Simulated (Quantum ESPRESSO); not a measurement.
# Which band structure is which?

MgO and MgSe in one structure type (Fm3̄m), both computed with PBE in Quantum ESPRESSO. They differ in one element alone, O and Se, which stand in one column of the periodic table. Each panel has its zero at its own valence-band top.

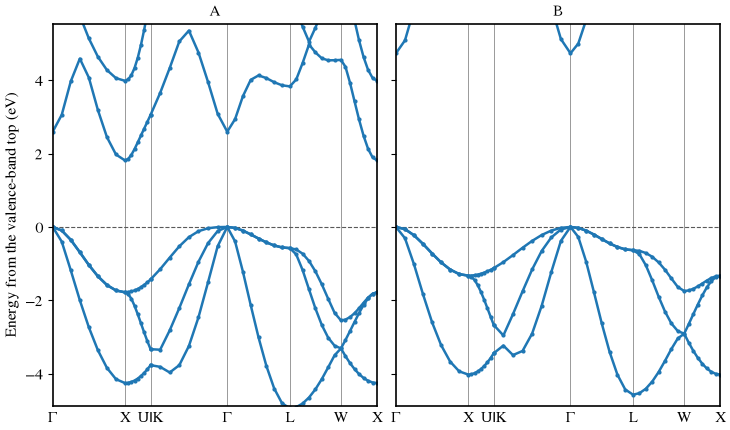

**Which panel shows which compound? The gap falls down the column in these runs.**

A is MgSe and B is MgO.

```
compound  a (Å)  gap on the path (eV)      kind  valence top  conduction bottom
     MgO   4.22                  4.73    direct            Γ                  Γ
    MgSe   5.45                  1.81  indirect            Γ                  X
```

MgO is direct and MgSe is indirect. Spin–orbit coupling is left out, which matters most for the heaviest of them.

Wall times in the study that this comes from, which may hold more runs than are used here (Quantum ESPRESSO's pw.x, PBE, 2 atoms), on shared hosts:

| run | formula | k-mesh | cutoff | hardware | wall time |
| --- | --- | --- | --- | --- | --- |
| SCF | MgO | 8×8×8 | 76 Ry | 4 MPI ranks of Arm Neoverse V1 | 2.2 s |
| bands at fixed density | MgO | – | 76 Ry | 4 MPI ranks of Arm Neoverse V1 | 1.4 s |
| SCF | MgSe | 6×6×6 | 78 Ry | 4 MPI ranks of Arm Neoverse V2 | 4.8 s |
| bands at fixed density | MgSe | – | 78 Ry | 4 MPI ranks of Arm Neoverse V2 | 3.9 s |

Each time is that of one step. Some steps read the files of earlier runs, which need not all be listed here.

[This study's Quantum ESPRESSO runs used version 7.5.]
